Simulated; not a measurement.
# TiSiH₂ (quintet): PBE, r2SCAN, PBE0, B3LYP, BHLYP over vertical spin and charge gaps and displaced geometries, def2-SVP

How well do these functionals follow the top wave-function level for TiSiH₂ (quintet) over vertical spin and charge gaps and displaced geometries?

Method: def2-SVP, all electrons in the functionals; program: unnamed code, Gaussian basis.

To be run: PBE, r2SCAN, PBE0, B3LYP, BHLYP, at charge 0, quintet; charge 0, triplet; charge 0, septet; charge 1, quartet; charge 1, sextet; displaced geometry v1; displaced geometry v2 (not every functional at every point).

17 further runs of the same task are left out: 3 that didn't finish, 14 set aside as unsound or not needed.

## Step 1: The system

The geometry is a PBE0/def2-TZVP stationary point (not a proven minimum).

4 atoms, charge 0, spin multiplicity 5.

Atoms are counted from 1 here; the program's logs count them from 0.

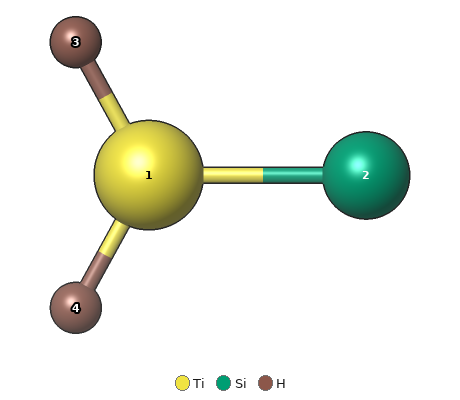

The geometry (titanium yellow, silicon teal, hydrogen brown); atoms are numbered from 1 in the order of the file.

No dispersion term is added. B3LYP takes the VWN-RPA correlation.

The geometry shown and the zero of energy belong to the point charge 0, quintet. The yardstick, UCCSD(T), and other wave-function levels (R restricted, U unrestricted, valence and pair active spaces) come from earlier runs.

## Step 2: PBE, charge 0, quintet

File in.yaml:

```yaml
crystal:
  periodic: [false, false, false]
  atoms:
    - {symbol: Ti, position_ang: [0.000000, 0.000000, 0.876466]}
    - {symbol: Si, position_ang: [0.000000, 0.000000, -1.616810]}
    - {symbol: H, position_ang: [0.000000, 1.527869, 1.713949]}
    - {symbol: H, position_ang: [0.000000, -1.527869, 1.713949]}
basis:
  gaussian: {orbitals: def2-SVP}
magnetization: {spin_polarized: true, initial_magnetization: 4}
hamiltonian: {xc: {name: PBE}}
output: {orbitals: {seedname: orbitals}}
```

Command:

```
$ dft run in.yaml --threads 1 --pin off --events-out ev --progress --plain --max-ram 2393MiB
```

The log of the run, shortened:

```text
Functional definition: PBE
  name "PBE"
  cite "Perdew, Burke & Ernzerhof, Phys. Rev. Lett. 77, 3865 (1996) doi:10.1103/PhysRevLett.77.3865"
  parent pbe
[...]
692 factors; their error is unknown
[...]
mean field -31004.71262783 eV, -1139.4021733238 hartree, gradient 2.7e-6 eV, S^2 6.014129; 13 other end points of the search recorded, 0 dependent functions left out
reference -31004.71269660 eV, -1139.4021758510 hartree; 21, 17 occupied and 38, 42 virtual orbitals, 692 factors
Total energy: -31004.71269660 eV, -1139.4021758510 hartree
```

Wall time 18 s (1 thread of Arm Neoverse V2, shared host).

From the report: ⟨S²⟩ of the determinant 6.014 (pure quintet: 6.00).

## Step 3: PBE, charge 0, triplet

Changes to in.yaml since step 2:

```diff
@@ -9,3 +9,3 @@
   gaussian: {orbitals: def2-SVP}
-magnetization: {spin_polarized: true, initial_magnetization: 4}
+magnetization: {spin_polarized: true, initial_magnetization: 2}
 hamiltonian: {xc: {name: PBE}}
```

Same command.

The log of the run, shortened:

```text
Functional definition: PBE
  name "PBE"
  cite "Perdew, Burke & Ernzerhof, Phys. Rev. Lett. 77, 3865 (1996) doi:10.1103/PhysRevLett.77.3865"
  parent pbe
[...]
692 factors; their error is unknown
[...]
mean field -31004.63428207 eV, -1139.3992941702 hartree, gradient 6.6e-6 eV, S^2 2.308170; 13 other end points of the search recorded, 0 dependent functions left out
reference -31004.63434202 eV, -1139.3992963731 hartree; 20, 18 occupied and 39, 41 virtual orbitals, 692 factors
Total energy: -31004.63434202 eV, -1139.3992963731 hartree
```

Run time: 41 s. Hardware: 1 thread of Arm Neoverse V2, shared host.

From the report: ⟨S²⟩ of the determinant 2.308 (pure triplet: 2.00).

From charge 0, quintet: +0.078 eV.

## Step 4: PBE, charge 0, septet

Changes to in.yaml since step 3:

```diff
@@ -9,3 +9,3 @@
   gaussian: {orbitals: def2-SVP}
-magnetization: {spin_polarized: true, initial_magnetization: 2}
+magnetization: {spin_polarized: true, initial_magnetization: 6}
 hamiltonian: {xc: {name: PBE}}
```

The command is unchanged.

The log of the run, shortened:

```text
Functional definition: PBE
  name "PBE"
  cite "Perdew, Burke & Ernzerhof, Phys. Rev. Lett. 77, 3865 (1996) doi:10.1103/PhysRevLett.77.3865"
  parent pbe
[...]
692 factors; their error is unknown
[...]
mean field -31001.94994530 eV, -1139.3006466132 hartree, gradient 2.6e-6 eV, S^2 12.002277; 13 other end points of the search recorded, 0 dependent functions left out
reference -31001.95002241 eV, -1139.3006494472 hartree; 22, 16 occupied and 37, 43 virtual orbitals, 692 factors
Total energy: -31001.95002241 eV, -1139.3006494472 hartree
```

Wall time 27 s (1 thread of Arm Neoverse V2, shared host).

From the report: ⟨S²⟩ of the determinant 12.002 (pure septet: 12.00).

From charge 0, quintet: +2.763 eV.

## Step 5: PBE, charge 1, quartet

Changes to in.yaml since step 4:

```diff
@@ -9,3 +9,4 @@
   gaussian: {orbitals: def2-SVP}
-magnetization: {spin_polarized: true, initial_magnetization: 6}
+total_charge: 1
+magnetization: {spin_polarized: true, initial_magnetization: 3}
 hamiltonian: {xc: {name: PBE}}
```

Same command.

The log of the run, shortened:

```text
Functional definition: PBE
  name "PBE"
  cite "Perdew, Burke & Ernzerhof, Phys. Rev. Lett. 77, 3865 (1996) doi:10.1103/PhysRevLett.77.3865"
  parent pbe
[...]
692 factors; their error is unknown
[...]
mean field -30997.11883650 eV, -1139.1231066396 hartree, gradient 2.7e-5 eV, S^2 3.761532; 14 other end points of the search recorded, 0 dependent functions left out
reference -30997.11891529 eV, -1139.1231095350 hartree; 20, 17 occupied and 39, 42 virtual orbitals, 692 factors
Total energy: -30997.11891529 eV, -1139.1231095350 hartree
```

Wall time 27 s (1 thread of Arm Neoverse V2, shared host).

From the report: ⟨S²⟩ of the determinant 3.762 (pure quartet: 3.75).

From charge 0, quintet: +7.594 eV.

## Step 6: PBE, charge 1, sextet

Changes to in.yaml since step 5:

```diff
@@ -10,3 +10,3 @@
 total_charge: 1
-magnetization: {spin_polarized: true, initial_magnetization: 3}
+magnetization: {spin_polarized: true, initial_magnetization: 5}
 hamiltonian: {xc: {name: PBE}}
```

Launched as before.

The log of the run, shortened:

```text
Functional definition: PBE
  name "PBE"
  cite "Perdew, Burke & Ernzerhof, Phys. Rev. Lett. 77, 3865 (1996) doi:10.1103/PhysRevLett.77.3865"
  parent pbe
[...]
692 factors; their error is unknown
[...]
mean field -30995.49509290 eV, -1139.0634351628 hartree, gradient 1.2e-6 eV, S^2 8.752382; 15 other end points of the search recorded, 0 dependent functions left out
reference -30995.49517297 eV, -1139.0634381055 hartree; 21, 16 occupied and 38, 43 virtual orbitals, 692 factors
Total energy: -30995.49517297 eV, -1139.0634381055 hartree
```

Wall time 27 s (1 thread of Arm Neoverse V2, shared host).

From the report: ⟨S²⟩ of the determinant 8.752 (pure sextet: 8.75).

From charge 0, quintet: +9.218 eV.

## Step 7: PBE, displaced geometry v1

File in.yaml:

```yaml
crystal:
  periodic: [false, false, false]
  atoms:
    - {symbol: Ti, position_ang: [0.000410, 0.005511, 0.881488]}
    - {symbol: Si, position_ang: [-0.000423, -0.010632, -1.622941]}
    - {symbol: H, position_ang: [0.047541, 1.576547, 1.665205]}
    - {symbol: H, position_ang: [-0.055236, -1.542005, 1.695008]}
basis:
  gaussian: {orbitals: def2-SVP}
magnetization: {spin_polarized: true, initial_magnetization: 4}
hamiltonian: {xc: {name: PBE}}
output: {orbitals: {seedname: orbitals}}
```

The command is unchanged.

The log of the run, shortened:

```text
Functional definition: PBE
  name "PBE"
  cite "Perdew, Burke & Ernzerhof, Phys. Rev. Lett. 77, 3865 (1996) doi:10.1103/PhysRevLett.77.3865"
  parent pbe
[...]
692 factors; their error is unknown
[...]
mean field -31004.70789814 eV, -1139.4019995109 hartree, gradient 5.3e-6 eV, S^2 6.015179; 8 other end points of the search recorded, 0 dependent functions left out
reference -31004.70796632 eV, -1139.4020020163 hartree; 21, 17 occupied and 38, 42 virtual orbitals, 692 factors
Total energy: -31004.70796632 eV, -1139.4020020163 hartree
```

Wall time 9.5 s (1 thread of Arm Neoverse V2, shared host).

From the report: ⟨S²⟩ of the determinant 6.015 (pure quintet: 6.00).

From charge 0, quintet: +0.005 eV.

## Step 8: PBE, displaced geometry v2

File in.yaml:

```yaml
crystal:
  periodic: [false, false, false]
  atoms:
    - {symbol: Ti, position_ang: [0.060598, -0.001680, 0.871966]}
    - {symbol: Si, position_ang: [-0.104276, 0.006694, -1.609716]}
    - {symbol: H, position_ang: [-0.027656, 1.502139, 1.712863]}
    - {symbol: H, position_ang: [0.055453, -1.608869, 1.731077]}
basis:
  gaussian: {orbitals: def2-SVP}
magnetization: {spin_polarized: true, initial_magnetization: 4}
hamiltonian: {xc: {name: PBE}}
output: {orbitals: {seedname: orbitals}}
```

The command is unchanged.

The log of the run, shortened:

```text
Functional definition: PBE
  name "PBE"
  cite "Perdew, Burke & Ernzerhof, Phys. Rev. Lett. 77, 3865 (1996) doi:10.1103/PhysRevLett.77.3865"
  parent pbe
[...]
692 factors; their error is unknown
[...]
mean field -31004.68767269 eV, -1139.4012562393 hartree, gradient 5.7e-6 eV, S^2 6.015647; 8 other end points of the search recorded, 0 dependent functions left out
reference -31004.68774062 eV, -1139.4012587356 hartree; 21, 17 occupied and 38, 42 virtual orbitals, 692 factors
Total energy: -31004.68774062 eV, -1139.4012587356 hartree
```

It took 7 s on 1 thread of Arm Neoverse V2, shared host.

From the report: ⟨S²⟩ of the determinant 6.016 (pure quintet: 6.00).

From charge 0, quintet: +0.025 eV.

## Step 9: r2SCAN, charge 0, quintet

File in.yaml:

```yaml
crystal:
  periodic: [false, false, false]
  atoms:
    - {symbol: Ti, position_ang: [0.000000, 0.000000, 0.876466]}
    - {symbol: Si, position_ang: [0.000000, 0.000000, -1.616810]}
    - {symbol: H, position_ang: [0.000000, 1.527869, 1.713949]}
    - {symbol: H, position_ang: [0.000000, -1.527869, 1.713949]}
basis:
  gaussian: {orbitals: def2-SVP}
magnetization: {spin_polarized: true, initial_magnetization: 4}
hamiltonian: {xc: {name: r2SCAN}}
```

The command is unchanged.

The log of the run, shortened:

```text
Functional definition: r2SCAN
  name "r2SCAN"
  cite "Furness, Kaplan, Ning, Perdew & Sun, J. Phys. Chem. Lett. 11, 8208 (2020) doi:10.1021/acs.jpclett.0c02405"
  cite "Furness, Kaplan, Ning, Perdew & Sun, J. Phys. Chem. Lett. 11, 9248 (2020) doi:10.1021/acs.jpclett.0c03077"
  parent r2scan
[...]
692 factors; their error is unknown
[...]
mean field -31013.44933346 eV, -1139.7232413336 hartree, gradient 1.9e-6 eV, S^2 6.027315; 9 other end points of the search recorded, 0 dependent functions left out
reference -31013.44935506 eV, -1139.7232421275 hartree; 21, 17 occupied and 38, 42 virtual orbitals, 692 factors
Total energy: -31013.44935506 eV, -1139.7232421275 hartree
```

Run time: 35 s. Hardware: 1 thread of Arm Neoverse V2, shared host.

From the report: ⟨S²⟩ of the determinant 6.027 (pure quintet: 6.00).

## Step 10: r2SCAN, charge 0, triplet

Changes to in.yaml since step 9:

```diff
@@ -9,3 +9,3 @@
   gaussian: {orbitals: def2-SVP}
-magnetization: {spin_polarized: true, initial_magnetization: 4}
+magnetization: {spin_polarized: true, initial_magnetization: 2}
 hamiltonian: {xc: {name: r2SCAN}}
```

Same command.

The log of the run, shortened:

```text
Functional definition: r2SCAN
  name "r2SCAN"
  cite "Furness, Kaplan, Ning, Perdew & Sun, J. Phys. Chem. Lett. 11, 8208 (2020) doi:10.1021/acs.jpclett.0c02405"
  cite "Furness, Kaplan, Ning, Perdew & Sun, J. Phys. Chem. Lett. 11, 9248 (2020) doi:10.1021/acs.jpclett.0c03077"
  parent r2scan
[...]
692 factors; their error is unknown
[...]
mean field -31013.19897820 eV, -1139.7140409475 hartree, gradient 6.4e-6 eV, S^2 2.785932; 25 other end points of the search recorded, 0 dependent functions left out
reference -31013.19899670 eV, -1139.7140416273 hartree; 20, 18 occupied and 39, 41 virtual orbitals, 692 factors
Total energy: -31013.19899670 eV, -1139.7140416273 hartree
```

Wall time 2.7 min (1 thread of Arm Neoverse V2, shared host).

From the report: ⟨S²⟩ of the determinant 2.786 (pure triplet: 2.00). The determinant is far from a pure spin state, so its energy mixes those of several spin states (harmless only where they are near-degenerate, as at dissociation).

From charge 0, quintet: +0.250 eV.

## Step 11: r2SCAN, charge 0, septet

Changes to in.yaml since step 10:

```diff
@@ -9,3 +9,4 @@
   gaussian: {orbitals: def2-SVP}
-magnetization: {spin_polarized: true, initial_magnetization: 2}
+magnetization: {spin_polarized: true, initial_magnetization: 6}
 hamiltonian: {xc: {name: r2SCAN}}
+output: {forces: true}
```

Same command.

The log of the run:

```text
Functional definition: r2SCAN
  name "r2SCAN"
  cite "Furness, Kaplan, Ning, Perdew & Sun, J. Phys. Chem. Lett. 11, 8208 (2020) doi:10.1021/acs.jpclett.0c02405"
  cite "Furness, Kaplan, Ning, Perdew & Sun, J. Phys. Chem. Lett. 11, 9248 (2020) doi:10.1021/acs.jpclett.0c03077"
  parent r2scan
  parameter k0 = 0.174
  parameter k1 = 0.065
  parameter a1 = 4.9479
  exchange = r2scan_x(k0 = k0, k1 = k1, a1 = a1)
  correlation = r2scan_c
692 factors; their error is unknown
mean field evaluation 1: about -30991.4516 eV, gradient 5.5e1 eV
mean field evaluation 2: about -30905.4628 eV, gradient 9.6e1 eV
mean field evaluation 4: about -31009.7523 eV, gradient 9.1e0 eV
mean field evaluation 8: about -31010.7768 eV, gradient 1.5e-1 eV
mean field evaluation 16: about -31010.7340 eV, gradient 2.0e-3 eV
mean field evaluation 32: about -31010.2933 eV, gradient 4.0e0 eV
mean field evaluation 64: about -31010.4415 eV, gradient 3.8e-1 eV
mean field evaluation 96: about -31009.5640 eV, gradient 4.4e0 eV
mean field evaluation 128: about -31010.3190 eV, gradient 1.1e0 eV
mean field -31010.73401206 eV, -1139.6234551129 hartree, gradient 1.7e-6 eV, S^2 12.007226; 13 other end points of the search recorded, 0 dependent functions left out
the calculation of the forces begins
reference -31010.73404108 eV, -1139.6234561793 hartree; 22, 16 occupied and 37, 43 virtual orbitals, 692 factors
Total energy: -31010.73404108 eV, -1139.6234561793 hartree
Atom 0 at     0.000000     0.000000     0.876466 Å, force    -0.000000     0.000000    -0.793254 eV/Å
Atom 1 at     0.000000     0.000000    -1.616810 Å, force    -0.000000    -0.000000    -0.330112 eV/Å
Atom 2 at     0.000000     1.527869     1.713949 Å, force     0.000000     1.110992     0.561683 eV/Å
Atom 3 at     0.000000    -1.527869     1.713949 Å, force     0.000000    -1.110992     0.561683 eV/Å
Dipole moment:    -0.000000    -0.000000     0.391936 e Å
```

Wall time 72 s (1 thread of Arm Neoverse V2, shared host).

From the report: ⟨S²⟩ of the determinant 12.007 (pure septet: 12.00).

From charge 0, quintet: +2.715 eV.

## Step 12: r2SCAN, charge 1, quartet

Changes to in.yaml since step 11:

```diff
@@ -9,3 +9,4 @@
   gaussian: {orbitals: def2-SVP}
-magnetization: {spin_polarized: true, initial_magnetization: 6}
+total_charge: 1
+magnetization: {spin_polarized: true, initial_magnetization: 3}
 hamiltonian: {xc: {name: r2SCAN}}
```

Launched as before.

The log of the run:

```text
Functional definition: r2SCAN
  name "r2SCAN"
  cite "Furness, Kaplan, Ning, Perdew & Sun, J. Phys. Chem. Lett. 11, 8208 (2020) doi:10.1021/acs.jpclett.0c02405"
  cite "Furness, Kaplan, Ning, Perdew & Sun, J. Phys. Chem. Lett. 11, 9248 (2020) doi:10.1021/acs.jpclett.0c03077"
  parent r2scan
  parameter k0 = 0.174
  parameter k1 = 0.065
  parameter a1 = 4.9479
  exchange = r2scan_x(k0 = k0, k1 = k1, a1 = a1)
  correlation = r2scan_c
692 factors; their error is unknown
mean field evaluation 1: about -30966.2847 eV, gradient 7.7e1 eV
mean field evaluation 2: about -30757.2589 eV, gradient 1.8e2 eV
mean field evaluation 4: about -30948.3139 eV, gradient 1.0e2 eV
mean field evaluation 8: about -31005.3266 eV, gradient 6.0e0 eV
mean field evaluation 16: about -31005.6097 eV, gradient 9.6e-2 eV
mean field evaluation 32: about -31004.6099 eV, gradient 3.0e0 eV
mean field evaluation 64: about -31004.3977 eV, gradient 1.6e-1 eV
mean field evaluation 96: about -31005.2903 eV, gradient 6.7e0 eV
mean field evaluation 128: about -31004.4117 eV, gradient 4.0e-1 eV
mean field -31005.60974762 eV, -1139.4351418679 hartree, gradient 1.9e-5 eV, S^2 3.779318; 16 other end points of the search recorded, 0 dependent functions left out
the calculation of the forces begins
reference -31005.60978918 eV, -1139.4351433952 hartree; 20, 17 occupied and 39, 42 virtual orbitals, 692 factors
Total energy: -31005.60978918 eV, -1139.4351433952 hartree
Atom 0 at     0.000000     0.000000     0.876466 Å, force     0.000000    -0.000000     0.835011 eV/Å
Atom 1 at     0.000000     0.000000    -1.616810 Å, force    -0.000000     0.000000    -0.169170 eV/Å
Atom 2 at     0.000000     1.527869     1.713949 Å, force    -0.000000    -0.541693    -0.332920 eV/Å
Atom 3 at     0.000000    -1.527869     1.713949 Å, force    -0.000000     0.541693    -0.332920 eV/Å
Dipole moment:    -0.000000    -0.000000    -0.344438 e Å
```

It took 59 s on 1 thread of Arm Neoverse V2, shared host.

From the report: ⟨S²⟩ of the determinant 3.779 (pure quartet: 3.75).

From charge 0, quintet: +7.840 eV.

## Step 13: r2SCAN, charge 1, sextet

Changes to in.yaml since step 12:

```diff
@@ -10,3 +10,3 @@
 total_charge: 1
-magnetization: {spin_polarized: true, initial_magnetization: 3}
+magnetization: {spin_polarized: true, initial_magnetization: 5}
 hamiltonian: {xc: {name: r2SCAN}}
```

Same command.

The log of the run:

```text
Functional definition: r2SCAN
  name "r2SCAN"
  cite "Furness, Kaplan, Ning, Perdew & Sun, J. Phys. Chem. Lett. 11, 8208 (2020) doi:10.1021/acs.jpclett.0c02405"
  cite "Furness, Kaplan, Ning, Perdew & Sun, J. Phys. Chem. Lett. 11, 9248 (2020) doi:10.1021/acs.jpclett.0c03077"
  parent r2scan
  parameter k0 = 0.174
  parameter k1 = 0.065
  parameter a1 = 4.9479
  exchange = r2scan_x(k0 = k0, k1 = k1, a1 = a1)
  correlation = r2scan_c
692 factors; their error is unknown
mean field evaluation 1: about -30970.4328 eV, gradient 7.1e1 eV
mean field evaluation 2: about -30850.3002 eV, gradient 1.6e2 eV
mean field evaluation 4: about -30975.2095 eV, gradient 6.3e1 eV
mean field evaluation 8: about -31004.0406 eV, gradient 2.7e0 eV
mean field evaluation 16: about -31004.0619 eV, gradient 8.2e-3 eV
mean field evaluation 32: about -31004.0619 eV, gradient 8.8e-6 eV
mean field evaluation 64: about -31003.4116 eV, gradient 1.2e-3 eV
mean field evaluation 96: about -31002.5662 eV, gradient 3.6e-1 eV
mean field evaluation 128: about -31002.8774 eV, gradient 4.2e0 eV
mean field -31004.06193828 eV, -1139.3782609236 hartree, gradient 7.2e-7 eV, S^2 8.758526; 16 other end points of the search recorded, 0 dependent functions left out
the calculation of the forces begins
reference -31004.06198014 eV, -1139.3782624621 hartree; 21, 16 occupied and 38, 43 virtual orbitals, 692 factors
Total energy: -31004.06198014 eV, -1139.3782624621 hartree
Atom 0 at     0.000000     0.000000     0.876466 Å, force     0.000000     0.000000    -0.158820 eV/Å
Atom 1 at     0.000000     0.000000    -1.616810 Å, force    -0.000000     0.000000     0.074908 eV/Å
Atom 2 at     0.000000     1.527869     1.713949 Å, force    -0.000000     1.068467     0.041956 eV/Å
Atom 3 at     0.000000    -1.527869     1.713949 Å, force     0.000000    -1.068467     0.041956 eV/Å
Dipole moment:    -0.000000    -0.000000     0.091653 e Å
```

Run time: 64 s. Hardware: 1 thread of Arm Neoverse V2, shared host.

From the report: ⟨S²⟩ of the determinant 8.759 (pure sextet: 8.75).

From charge 0, quintet: +9.387 eV.

## Step 14: r2SCAN, displaced geometry v1

File in.yaml:

```yaml
crystal:
  periodic: [false, false, false]
  atoms:
    - {symbol: Ti, position_ang: [0.000410, 0.005511, 0.881488]}
    - {symbol: Si, position_ang: [-0.000423, -0.010632, -1.622941]}
    - {symbol: H, position_ang: [0.047541, 1.576547, 1.665205]}
    - {symbol: H, position_ang: [-0.055236, -1.542005, 1.695008]}
basis:
  gaussian: {orbitals: def2-SVP}
magnetization: {spin_polarized: true, initial_magnetization: 4}
hamiltonian: {xc: {name: r2SCAN}}
```

Same command.

The log of the run, shortened:

```text
Functional definition: r2SCAN
  name "r2SCAN"
  cite "Furness, Kaplan, Ning, Perdew & Sun, J. Phys. Chem. Lett. 11, 8208 (2020) doi:10.1021/acs.jpclett.0c02405"
  cite "Furness, Kaplan, Ning, Perdew & Sun, J. Phys. Chem. Lett. 11, 9248 (2020) doi:10.1021/acs.jpclett.0c03077"
  parent r2scan
[...]
692 factors; their error is unknown
[...]
mean field -31013.44555862 eV, -1139.7231026107 hartree, gradient 8.9e-6 eV, S^2 6.029251; 6 other end points of the search recorded, 0 dependent functions left out
reference -31013.44557993 eV, -1139.7231033939 hartree; 21, 17 occupied and 38, 42 virtual orbitals, 692 factors
Total energy: -31013.44557993 eV, -1139.7231033939 hartree
```

Wall time 24 s (1 thread of Arm Neoverse V2, shared host).

From the report: ⟨S²⟩ of the determinant 6.029 (pure quintet: 6.00).

From charge 0, quintet: +0.004 eV.

## Step 15: r2SCAN, displaced geometry v2

File in.yaml:

```yaml
crystal:
  periodic: [false, false, false]
  atoms:
    - {symbol: Ti, position_ang: [0.060598, -0.001680, 0.871966]}
    - {symbol: Si, position_ang: [-0.104276, 0.006694, -1.609716]}
    - {symbol: H, position_ang: [-0.027656, 1.502139, 1.712863]}
    - {symbol: H, position_ang: [0.055453, -1.608869, 1.731077]}
basis:
  gaussian: {orbitals: def2-SVP}
magnetization: {spin_polarized: true, initial_magnetization: 4}
hamiltonian: {xc: {name: r2SCAN}}
```

The command is unchanged.

The log of the run, shortened:

```text
Functional definition: r2SCAN
  name "r2SCAN"
  cite "Furness, Kaplan, Ning, Perdew & Sun, J. Phys. Chem. Lett. 11, 8208 (2020) doi:10.1021/acs.jpclett.0c02405"
  cite "Furness, Kaplan, Ning, Perdew & Sun, J. Phys. Chem. Lett. 11, 9248 (2020) doi:10.1021/acs.jpclett.0c03077"
  parent r2scan
[...]
692 factors; their error is unknown
[...]
mean field -31013.41951223 eV, -1139.7221454236 hartree, gradient 6.3e-6 eV, S^2 6.030608; 6 other end points of the search recorded, 0 dependent functions left out
reference -31013.41953353 eV, -1139.7221462065 hartree; 21, 17 occupied and 38, 42 virtual orbitals, 692 factors
Total energy: -31013.41953353 eV, -1139.7221462065 hartree
```

Wall time 22 s (1 thread of Arm Neoverse V2, shared host).

From the report: ⟨S²⟩ of the determinant 6.031 (pure quintet: 6.00).

From charge 0, quintet: +0.030 eV.

(Continued in part 2 of 3.)
